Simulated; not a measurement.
System: GdSnGe, space group Cmcm (No. 63), 6 atoms in the cell.

```cif
data_structure
_symmetry_space_group_name_H-M 'Cmcm'
_symmetry_Int_Tables_number 63
_cell_length_a 4.2790
_cell_length_b 17.0496
_cell_length_c 4.0547
_cell_angle_alpha 90.000
_cell_angle_beta 90.000
_cell_angle_gamma 90.000
_cell_volume 295.81
loop_
_atom_site_label
_atom_site_type_symbol
_atom_site_symmetry_multiplicity
_atom_site_Wyckoff_symbol
_atom_site_fract_x
_atom_site_fract_y
_atom_site_fract_z
_atom_site_occupancy
Gd1 Gd 4 c 0.50000 0.09626 0.75000 1
Ge1 Ge 4 c 0.50000 0.45151 0.75000 1
Sn1 Sn 4 c 0.00000 0.24168 0.75000 1
```

Computed with an electronic-structure code: DFT r2SCAN, scalar-relativistic, plane waves, PAW, spin-polarised, 4×4×4 k mesh, 500 eV cutoff.

How will the Gd f shell be filled?

Counting eigenvalues over 0.6 as filled, Gd has 7 filled f states (f⁷), 7 up and 0 down; the eigenvalues sum to 7.1.

The run may have settled in a state above the lowest, so this need not be the ground state. The k mesh is coarse for this system. Spin-orbit coupling is left out, which matters for Gd. Open shells can settle in several states, and this one need not be the lowest.

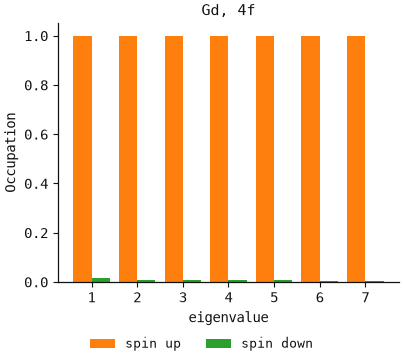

Eigenvalues of the local occupation matrix of the f shell (Löwdin-orthogonalised atomic projectors).

The r2SCAN single point behind this (6 atoms in its input) took 19 s of wall time on 8 threads of Arm Neoverse V1, with a peak memory of 1.4 GiB. Command: `dft run input.yaml --threads 8 --pin off --max-ram 14336MiB --backend cpu --events-out ev --progress --plain --runs-dir out`. The host was shared with other jobs. The program was a development build.
